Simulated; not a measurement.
# Si15CO32: field-gradient calculation (part 1 of 3)

Si15CO32 (defect cell, 48 atoms in the cell), computed with DFT, PBE, plane waves, PAW, no spin polarisation.

The structure derives from an entry of the Crystallography Open Database.

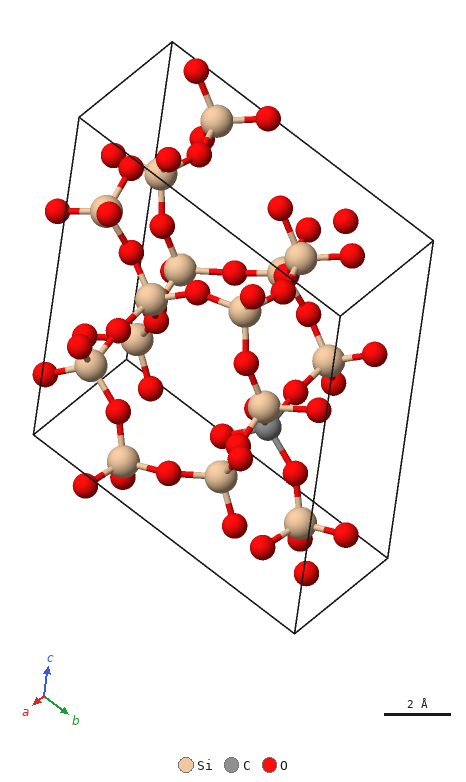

The structure as given in the input (ball-and-stick view of the reduced cell, seen slightly off an axis; bonded neighbours outside the cell are drawn too). Near neighbours in the crystal (not all of them lie inside the picture): Si has 4 O at 1.55 to 1.70 Å; C has 4 O at 1.58 to 1.66 Å; O has 1 C at 1.58 to 1.66 Å and 1 Si at 1.55 to 1.70 Å; O has 2 Si at 1.55 to 1.70 Å.

## Input
```yaml
crystal:
  lattice:
    - [0.0, 7.22, 7.3]
    - [7.09, 0.0, 7.3]
    - [7.09, 7.22, 0.0]
  atoms:
    - { symbol: Si, position: [0.233, 0.235, 0.24] }
    - { symbol: Si, position: [0.733, 0.735, 0.74] }
    - { symbol: Si, position: [0.735, 0.233, 0.792] }
    - { symbol: Si, position: [0.235, 0.733, 0.292] }
    - { symbol: Si, position: [0.24, 0.792, 0.733] }
    - { symbol: Si, position: [0.74, 0.292, 0.233] }
    - { symbol: Si, position: [0.792, 0.74, 0.235] }
    - { symbol: Si, position: [0.292, 0.24, 0.735] }
    - { symbol: C, position: [0.3735, 0.3605, 0.3675] }
    - { symbol: Si, position: [0.8735, 0.8605, 0.8675] }
    - { symbol: Si, position: [0.8605, 0.3735, 0.3985] }
    - { symbol: Si, position: [0.3605, 0.8735, 0.8985] }
    - { symbol: Si, position: [0.3675, 0.3985, 0.8735] }
    - { symbol: Si, position: [0.8675, 0.8985, 0.3735] }
    - { symbol: Si, position: [0.3985, 0.8675, 0.3605] }
    - { symbol: Si, position: [0.8985, 0.3675, 0.8605] }
    - { symbol: O, position: [0.311, 0.287, 0.314] }
    - { symbol: O, position: [0.811, 0.787, 0.814] }
    - { symbol: O, position: [0.787, 0.311, 0.588] }
    - { symbol: O, position: [0.287, 0.811, 0.088] }
    - { symbol: O, position: [0.314, 0.588, 0.811] }
    - { symbol: O, position: [0.814, 0.088, 0.311] }
    - { symbol: O, position: [0.588, 0.814, 0.287] }
    - { symbol: O, position: [0.088, 0.314, 0.787] }
    - { symbol: O, position: [0.3555, 0.3335, 0.7595] }
    - { symbol: O, position: [0.8555, 0.8335, 0.2595] }
    - { symbol: O, position: [0.3335, 0.8555, 0.5515] }
    - { symbol: O, position: [0.8335, 0.3555, 0.0515] }
    - { symbol: O, position: [0.2595, 0.5515, 0.3555] }
    - { symbol: O, position: [0.7595, 0.0515, 0.8555] }
    - { symbol: O, position: [0.0515, 0.2595, 0.3335] }
    - { symbol: O, position: [0.5515, 0.7595, 0.8335] }
    - { symbol: O, position: [0.3385, 0.7575, 0.3465] }
    - { symbol: O, position: [0.8385, 0.2575, 0.8465] }
    - { symbol: O, position: [0.2575, 0.3385, 0.0575] }
    - { symbol: O, position: [0.7575, 0.8385, 0.5575] }
    - { symbol: O, position: [0.8465, 0.5575, 0.3385] }
    - { symbol: O, position: [0.3465, 0.0575, 0.8385] }
    - { symbol: O, position: [0.5575, 0.3465, 0.2575] }
    - { symbol: O, position: [0.0575, 0.8465, 0.7575] }
    - { symbol: O, position: [0.7595, 0.3695, 0.3205] }
    - { symbol: O, position: [0.2595, 0.8695, 0.8205] }
    - { symbol: O, position: [0.3695, 0.2595, 0.5505] }
    - { symbol: O, position: [0.8695, 0.7595, 0.0505] }
    - { symbol: O, position: [0.3205, 0.0505, 0.2595] }
    - { symbol: O, position: [0.8205, 0.5505, 0.7595] }
    - { symbol: O, position: [0.5505, 0.3205, 0.8695] }
    - { symbol: O, position: [0.0505, 0.8205, 0.3695] }
kpoints:
  mp_grid: { grid: [3, 3, 3] }
scf:
  occupations: { method: fermi_dirac, width: 0.01 }
hamiltonian:
  xc: pbe
  pseudopotentials: { kind: paw }
output:
  forces: true
  stress: true
  populations: true
  efg: { quadrupole_moments_barn: { O: -0.02558 }, contact_densities: true }
  write_density: true
  write_potential: true
  elf: true
  volumetric_format: npy
basis:
  ecutrho_ratio: 12
```

Run as:
```bash
dft run input.yaml --threads 1 --pin off --max-ram 3072MiB --backend cpu --events-out ev --progress --plain --runs-dir out
```

## The program's output
```
Engine: dft, aarch64-unknown-linux-gnu
Pseudopotentials: kind: paw
Pseudopotential: Si, paw, valence charge 4, recommended cutoff 420 eV (normal), Si.paw
Pseudopotential: C, paw, valence charge 4, recommended cutoff 420 eV (normal), C.paw
Pseudopotential: O, paw, valence charge 6, recommended cutoff 420 eV (normal), O.paw
Functional definition: PBE
  parameter kappa = 0.804
  parameter beta = 0.06672455060314922
  exchange = pbe_x(kappa = kappa, mu = beta*pi^2/3)
  correlation = pbe_c(beta = beta)
Crystal: 48 atoms, lattice volume = 747.371 Å³
Basis set: ecut = 420 eV, 14611 PW (Γ), exchange–correlation on 240×240×240 points (8 copies of the dense FFT grid, shifted against one another)
Bands: 176, of which v1, the nominal top of the filled ones, is band 128 counted from 1 (127 counted from 0)
Symmetry: 1 space group operations
Space group: P1 (ITA 1), of the structure as read, at distance tolerance 9.1e-5 Å
k-points: 14 of 27 (time reversal used)
Non-local potential: Si, projectors of the file, l = 0: 2, l = 1: 2, l = 2: 2
Non-local potential: C, projectors of the file, l = 0: 2, l = 1: 2, l = 2: 1
Non-local potential: O, projectors of the file, l = 0: 2, l = 1: 2, l = 2: 1
PAW form: soft (Blöchl's): semilocal exchange-correlation on the pseudo side does not see the compensation charge
PAW one-centre angular grid: Si, 110 points (default); XC on 64 Gauss nodes
PAW one-centre angular grid: C, 110 points (default); XC on 64 Gauss nodes
PAW one-centre angular grid: O, 110 points (default); XC on 64 Gauss nodes
Initial density: superposition of atomic densities (neutral atoms: chi_scale 0, normalization atom), corrected by the library's trained network
Initial wavefunctions: pseudopotential atomic-orbital guess
Functional: x = pbe(κ = 0.804, μ = 0.2195149727645171), c = pbe(β = 0.06672455060314922)
SCF iter   1: F=—  HF=-27988.045597 eV  |F-HF|=—  |Δ(HF+E_count)|=         —  Δρ=2.90e-3  dr2=1.27e-1  ethr=1.77e-3  ⟨swp⟩=7.0  Hψ=12256  notcnv=0  defer=432
preconditioner: auto → Resta (q_TF=auto, 2.282 Å⁻¹)  ε∞=2.8  [insulator: Δε(μ)=4.155 eV  Ē_g=16.290 eV  σ=0.010 eV  W_gap=1.00  n_scr=160 (ndim 8)  ℏωp=21.7 eV  f_vac=0.281  D(μ)=0.00/eV (n_scr^D=0)  ε∞_Penn≈2.8]
SCF iter   2: F=—  HF=-27988.012423 eV  |F-HF|=—  |Δ(HF+E_count)|=   3.32e-2  Δρ=1.31e-3  dr2=1.60e-2  ethr=4.97e-5  ⟨swp⟩=3.0  Hψ=4374  notcnv=0  defer=576
SCF iter   3: F=—  HF=-27988.008779 eV  |F-HF|=—  |Δ(HF+E_count)|=   3.64e-3  Δρ=5.83e-4  dr2=3.82e-3  ethr=6.25e-6  ⟨swp⟩=2.7  Hψ=3333  notcnv=0  defer=576
SCF iter   4: F=—  HF=-27988.007804 eV  |F-HF|=—  |Δ(HF+E_count)|=   9.75e-4  Δρ=4.13e-4  dr2=1.21e-3  ethr=1.49e-6  ⟨swp⟩=2.0  Hψ=3468  notcnv=0  defer=576
SCF iter   5: F=—  HF=-27988.007490 eV  |F-HF|=—  |Δ(HF+E_count)|=   3.14e-4  Δρ=1.03e-4  dr2=8.36e-5  ethr=4.72e-7  ⟨swp⟩=2.0  Hψ=3436  notcnv=0  defer=576
SCF iter   6: F=—  HF=-27988.007422 eV  |F-HF|=—  |Δ(HF+E_count)|=   6.81e-5  Δρ=6.25e-5  dr2=2.46e-5  ethr=3.26e-8  ⟨swp⟩=2.0  Hψ=3818  notcnv=0  defer=576
SCF iter   7: F=—  HF=-27988.007418 eV  |F-HF|=—  |Δ(HF+E_count)|=   4.04e-6  Δρ=1.42e-5  dr2=1.46e-6  ethr=9.61e-9  ⟨swp⟩=2.0  Hψ=3330  notcnv=0  defer=576
SCF iter   8: F=—  HF=-27988.007418 eV  |F-HF|=—  |Δ(HF+E_count)|=   5.20e-7  Δρ=8.95e-6  dr2=5.35e-7  ethr=5.71e-10  ⟨swp⟩=2.0  Hψ=3246  notcnv=0  defer=576
SCF iter   9: F=-27988.007418 eV  HF=-27988.007418 eV  |F-HF|=1.30e-8  |Δ(HF+E_count)|=   6.43e-8  Δρ=1.88e-6  dr2=2.60e-8  ethr=3.91e-11  ⟨swp⟩=17.9  Hψ=23133  notcnv=0
SCF 1 converged in 9 iterations: F = -27988.007418 eV  dr2 = 2.60e-8
  greatest PAW one-centre occupation: 0.864 electrons in one spin orbital (limit 2), on the O atom at site 44 (counted from 0), in its partial waves of l = 0
```

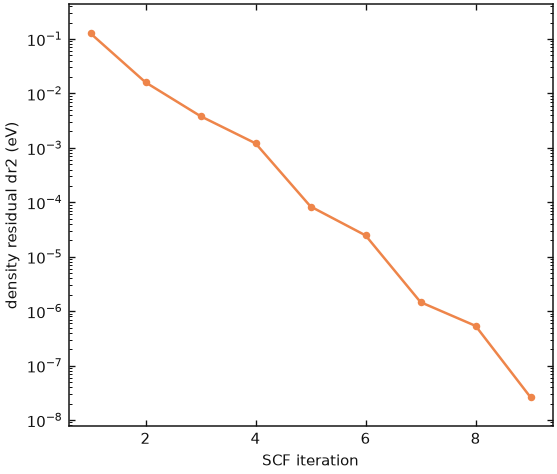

Convergence of the self-consistent field: density residual dr2 against the SCF iteration. The residual falls at every step.

```
SCF converged after 9 iterations
Free energy (F): -27988.007418 eV
Harris-Foulkes:  -27988.007418 eV  (|F-HF|=1.30e-8)
Internal energy: -27988.007418 eV  (E = F + TS)
E sigma→0 (E₀):  -27988.007418 eV
Fermi energy:    2.574693 eV
--- Per-component energies (eV) ---
  E_band       = -1629.616336
  E_kinetic    = 6464.171697
  E_local      = -19552.763140  (includes V_loc(G=0)·N_el)
  E_nonlocal   = 1927.531980
  E_hartree    = 7276.240060
  E_xc         = -3250.492967
  E_vxc        = -3792.012656  (∫ρ·V_xc dr)
  E_paw        = -12886.277342  (= ΣΔE_a)
  E_vpaw       = -1229.025475  (= ΣTr[D̂ρ^β])
  E_aug_tail   = 0.000076  (compensation charges beyond the density's cutoff)
  E_ewald      = -7966.417782
  E_smearing   = -0.000000  (= −TS)
  E_closure    = -0.000000  (closes the sum)
  Σ components = -27988.007418   (vs F -27988.007418, Δ=0.00e0)
--- Forces (eV/Å), atoms counted from 1 ---
  atom   1  Si     1.09526182     1.51310097     2.07383902
  atom   2  Si     1.25409186     2.04754215     2.21478245
  atom   3  Si    -1.23859855    -2.05334574     2.21548302
  atom   4  Si    -1.55964701    -1.88746991     2.81350341
  atom   5  Si    -1.26292232     2.04829804    -2.21738974
  atom   6  Si    -1.01745047     2.65843795    -2.41813071
  atom   7  Si     1.25238471    -2.03259801    -2.22350657
  atom   8  Si     1.86907510    -2.41878086    -2.24973077
  atom   9  C     -0.41985583     0.35379286    -0.41695883
  atom  10  Si     0.92709819    -0.29161955     0.47505945
  atom  11  Si    -0.80832107     0.25953314     0.45694365
  atom  12  Si    -1.04931707     0.35073830     0.31339547
  atom  13  Si    -0.92559925    -0.27036049    -0.35673470
  atom  14  Si    -0.87081877    -0.47426707    -0.61207369
  atom  15  Si     0.88281034     0.46619868    -0.53202529
  atom  16  Si     0.74835105     0.16628400    -0.40637306
  atom  17  O      2.91274939     2.82826752     3.11096446
  atom  18  O     -1.24496221    -1.66043633    -1.47320547
  atom  19  O      1.22243796     1.65625422    -1.46211244
  atom  20  O      1.29439968     1.59286739    -1.39886433
  atom  21  O      1.23372451    -1.65935382     1.45093994
  atom  22  O      1.18175956    -1.59211688     1.52036523
  atom  23  O     -1.23005213     1.62901041     1.46157950
  atom  24  O     -1.16462673     1.70866216     1.40758512
  atom  25  O      2.37147637     1.39716171     1.86730293
  atom  26  O      2.43552859     1.40997031     1.95531532
  atom  27  O     -2.43414761    -1.40670378     1.93731249
  atom  28  O     -2.21816231    -1.39143701     1.71499925
  atom  29  O     -5.31067068     3.50913822    -4.41408981
  atom  30  O     -2.42810141     1.38534947    -1.93777882
  atom  31  O      2.32986927    -1.29210780    -1.85594754
  atom  32  O      2.44451808    -1.40093692    -1.91801196
  atom  33  O      0.39175162     1.03977722     0.67435999
  atom  34  O      0.34796627     1.11185011     0.64012779
  atom  35  O     -0.28620364    -1.01926886     0.53906796
  atom  36  O     -0.34279272    -1.07681509     0.65964580
  atom  37  O     -0.33724835     1.08661821    -0.64015757
  atom  38  O     -0.33062850     0.94148962    -0.40769878
  atom  39  O      3.17731016    -4.01556226    -4.97622397
  atom  40  O      0.32430090    -1.09509661    -0.63129482
  atom  41  O      1.19098244     0.80333427     0.37899388
  atom  42  O      1.26813983     0.79813581     0.35389313
  atom  43  O     -4.37885446    -5.09952091     3.20154023
  atom  44  O     -1.25003153    -0.78857434     0.33154344
  atom  45  O     -1.08514435     0.71397750    -0.19774481
  atom  46  O     -1.23220983     0.80818978    -0.34727716
  atom  47  O      1.23723459    -0.80228661    -0.34610197
  atom  48  O      1.03307768    -0.55532186    -0.32914213
  max |Σ_I F_I| component: 6.68e-5 eV/Å
--- Stress (GPa, compression-positive) ---
        2.734266      -0.265787      -0.041592
       -0.265786       1.287965      -0.194589
       -0.041592      -0.194588       3.143065
  P = ⅓ Tr σ = 2.3884 GPa (23.884 kbar)
--- PAW observables at the nuclei: V_zz in 10²¹ V/m², potentials from the cell's mean, atoms counted from 1 ---
  atom   1  Si V_zz =    +4.631415   η = 0.0787   by run symmetry: allowed
            electrostatic potential = -1352.652280 V   contact ρ = 12801.028607 e/Å³
  atom   2  Si V_zz =    +3.256375   η = 0.1046   by run symmetry: allowed
            electrostatic potential = -1352.957221 V   contact ρ = 12801.035455 e/Å³
  atom   3  Si V_zz =    +3.251221   η = 0.1031   by run symmetry: allowed
            electrostatic potential = -1352.965170 V   contact ρ = 12801.031709 e/Å³
  atom   4  Si V_zz =    +2.904276   η = 0.3380   by run symmetry: allowed
            electrostatic potential = -1352.790575 V   contact ρ = 12800.977030 e/Å³
  atom   5  Si V_zz =    +3.247804   η = 0.1062   by run symmetry: allowed
            electrostatic potential = -1352.961644 V   contact ρ = 12801.029962 e/Å³
  atom   6  Si V_zz =    +3.163142   η = 0.3948   by run symmetry: allowed
            electrostatic potential = -1352.756808 V   contact ρ = 12800.962042 e/Å³
  atom   7  Si V_zz =    +3.253485   η = 0.1046   by run symmetry: allowed
            electrostatic potential = -1352.961656 V   contact ρ = 12801.030509 e/Å³
  atom   8  Si V_zz =    +3.289389   η = 0.4142   by run symmetry: allowed
            electrostatic potential = -1352.753930 V   contact ρ = 12800.951447 e/Å³
  atom   9  C  V_zz =    -0.320279   η = 0.6960   by run symmetry: allowed
            electrostatic potential = -401.284333 V   contact ρ = 867.386225 e/Å³
  atom  10  Si V_zz =    -1.485122   η = 0.6987   by run symmetry: allowed
            electrostatic potential = -1352.637373 V   contact ρ = 12800.796476 e/Å³
  atom  11  Si V_zz =    -1.524215   η = 0.7295   by run symmetry: allowed
            electrostatic potential = -1352.620347 V   contact ρ = 12800.793744 e/Å³
  atom  12  Si V_zz =    -1.499043   η = 0.6606   by run symmetry: allowed
            electrostatic potential = -1352.602306 V   contact ρ = 12800.793211 e/Å³
  atom  13  Si V_zz =    -1.516584   η = 0.6950   by run symmetry: allowed
            electrostatic potential = -1352.618892 V   contact ρ = 12800.790582 e/Å³
  atom  14  Si V_zz =    -1.511018   η = 0.6390   by run symmetry: allowed
            electrostatic potential = -1352.593062 V   contact ρ = 12800.791462 e/Å³
  atom  15  Si V_zz =    -1.517505   η = 0.6423   by run symmetry: allowed
            electrostatic potential = -1352.608515 V   contact ρ = 12800.798434 e/Å³
  atom  16  Si V_zz =    -1.526229   η = 0.7658   by run symmetry: allowed
            electrostatic potential = -1352.607128 V   contact ρ = 12800.799136 e/Å³
  atom  17  O  V_zz =   +23.042232   η = 0.0270   by run symmetry: allowed   C_q = -14.2521 MHz
            electrostatic potential = -616.201805 V   contact ρ = 2154.574913 e/Å³
  atom  18  O  V_zz =   +10.800596   η = 0.0330   by run symmetry: allowed   C_q = -6.6804 MHz
            electrostatic potential = -617.164037 V   contact ρ = 2152.919422 e/Å³
  atom  19  O  V_zz =   +10.818821   η = 0.0359   by run symmetry: allowed   C_q = -6.6917 MHz
            electrostatic potential = -617.171831 V   contact ρ = 2152.915981 e/Å³
  atom  20  O  V_zz =   +10.868253   η = 0.0250   by run symmetry: allowed   C_q = -6.7222 MHz
            electrostatic potential = -617.162425 V   contact ρ = 2152.920866 e/Å³
  atom  21  O  V_zz =   +10.826062   η = 0.0291   by run symmetry: allowed   C_q = -6.6962 MHz
            electrostatic potential = -617.173072 V   contact ρ = 2152.915155 e/Å³
  atom  22  O  V_zz =   +10.880618   η = 0.0382   by run symmetry: allowed   C_q = -6.7299 MHz
            electrostatic potential = -617.147617 V   contact ρ = 2152.926930 e/Å³
  atom  23  O  V_zz =   +10.827058   η = 0.0337   by run symmetry: allowed   C_q = -6.6968 MHz
```

Time and hardware: the run behind this (48 atoms in its input) took 7.2 min of wall time on one thread of Arm Neoverse V2, with a peak memory of 2.7 GiB. The host was shared, and the program was a development build.
